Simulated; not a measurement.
# Atoms in La₂W₃O₁₂

La₂W₃O₁₂ (space group C2/c, No. 15); a = 7.892 Å, b = 11.762 Å, c = 11.668 Å and β = 109.6°. The picture shows the structure after relaxing cell and atoms with PBEsol.

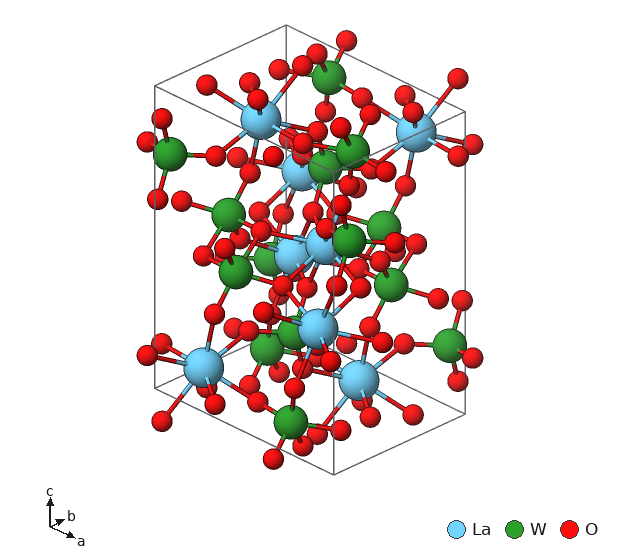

Thin lines mark the conventional cell. Atoms beyond the cell are drawn where they complete the neighbours of those inside.

Each La has eight O neighbours, 2.42–2.56 Å away. Of the 12 W atoms in the cell, 8 have five O neighbours, four at 1.75–1.90 Å and one at 2.11 Å. The other 4 have four O neighbours, 1.76–1.81 Å away, at the corners of a tetrahedron. Taken together, the bonds run through the whole crystal in three dimensions.

With 4 formula units in a cell of 1020.2 Å³ the density is 6.65 g/cm³. The run says nothing on whether this crystal structure is the stable one.

The run (cell relaxation, PBEsol, La2W3O12, 34 atoms, k-mesh 4×4×3, cutoff 420 eV) took 6.1 min on 4 threads of Arm Neoverse V1, shared host.
